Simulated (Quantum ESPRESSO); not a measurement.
# SrFeO₃: moments and energy under compression and expansion

SrFeO₃, cubic, space group Pm3̄m (No. 221); a = 3.829 Å. Three magnetic states were followed over a range of volumes, calculated in Quantum ESPRESSO with the PBE+U functional (a plane-wave cutoff of 544 eV and 6 × 6 × 6 k-points), with U = 4.5 eV on Fe d; the cell was scaled and nothing relaxed.

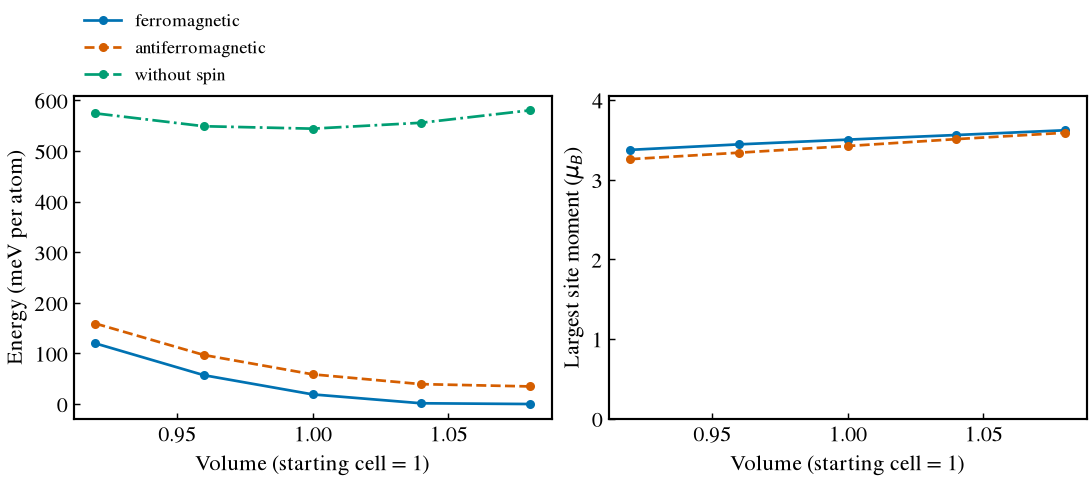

In the antiferromagnetic state 4 of 6 magnetic neighbours at 3.83 Å are antiparallel. Of the states tried, the ferromagnetic one is lowest at every volume. In the ferromagnetic state the largest moment grows from 3.38 to 3.62 μB as the cell expands from 0.92 to 1.08. The real crystal takes a spiral order below about 130 K (arXiv:2409.10214), which collinear runs can't give. The cell is a computed one from the Materials Project, not a measured one.

Measured cost of this study's runs, whether or not they are used above (Quantum ESPRESSO's pw.x, SCF, SrFeO3, cutoff 544.2 eV), all on 2 MPI ranks of Intel Xeon Platinum 8375C at 2.90GHz (Ice Lake), shared host:

| level | atoms | k-mesh | runs | wall time |
| --- | --- | --- | --- | --- |
| PBE+U, spin-polarised | 5 | 6×6×6 | 5 | 21 to 23 s each |
| PBE+U, spin-polarised | 10 | 6×3×6 | 5 | 2.2 to 2.4 min each |
| PBE+U | 5 | 6×6×6 | 5 | 12 to 14 s each |

[This study's Quantum ESPRESSO runs used version 7.5.]
